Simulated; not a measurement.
# From density of states to photoemission: SnO₂

SnO₂ in the hexagonal space group P6₃/mmc; a = 3.231 Å and c = 10.791 Å. An r²SCAN calculation by the program (a plane-wave cutoff of 500 eV and 12 × 12 × 4 k-points); the density of states was taken on 18 × 18 × 4 k-points. Each shell's density of states is weighted with its atomic cross section and its angular factor (linearly polarised light, analyser at 10°) and broadened (Gaussian of 0.1 eV, Lorentzian of 0.1 eV growing by 0.05 eV per eV of depth).

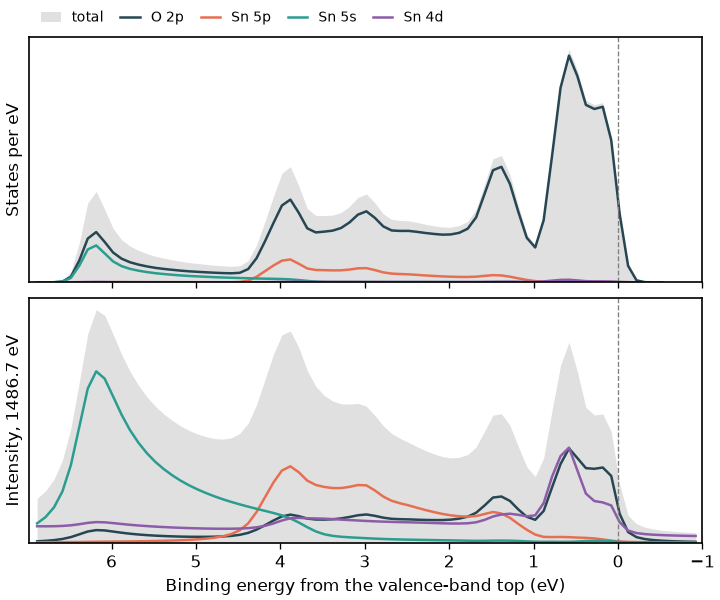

Of the filled states in the plot 83 % are O 2p, but they give 22 % of the intensity that these states yield at 1486.7 eV, since their cross section per electron is small. In the plot the spectrum peaks at 0.6 eV (Sn 4d, 47 %), 1.4 eV (a mix, O 2p first with 36 %), 3.9 eV (a mix, Sn 5p first with 36 %) and 6.2 eV (Sn 5s, 74 %). Other strong lines lie outside the plot: O 2s at 16.2 eV and Sn 4d at 20.3 eV. Measured levels of such inner shells lie deeper. Spin–orbit coupling, left out here, splits the Sn 4d line. With the lifetime broadening chosen here, their tails reach into the plot and count in the shares.

Kohn–Sham levels stand in for ionisation energies here, which is an approximation. SnO₂ normally takes another structure (P4₂/mnm).

Cost of the run (SCF, fields at the nuclei and DOS, r2SCAN, SnO2, 6 atoms, k-mesh 12×12×4, cutoff 500 eV, dense mesh 18×18×4): 24 s of wall time on 2 threads of Arm Neoverse V2, shared host.
